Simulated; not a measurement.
# The crystal structure of CdWO₄

CdWO₄ in the monoclinic space group P2/c, with a = 5.023 Å, b = 5.852 Å, c = 5.056 Å and β = 91.3°. The picture shows the structure after relaxing cell and atoms with r²SCAN with rVV10 dispersion.

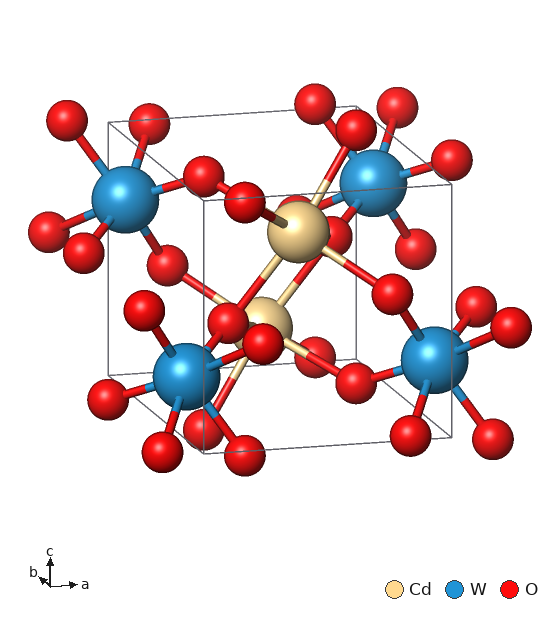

Thin lines mark the conventional cell. Atoms beyond the cell are drawn where they complete the neighbours of those inside.

**How many O atoms surround each Cd, and how far away?** Six O, four at 2.20–2.26 Å and two at 2.39 Å.

**How many O atoms surround each W, and how far away?** Six O, four at 1.78–1.91 Å and two at 2.14 Å.

The run (cell relaxation, r2SCAN+rVV10, CdWO4, 12 atoms, k-mesh 4×4×4, cutoff 500 eV) took 94 s on 8 threads of Arm Neoverse N1, shared host.
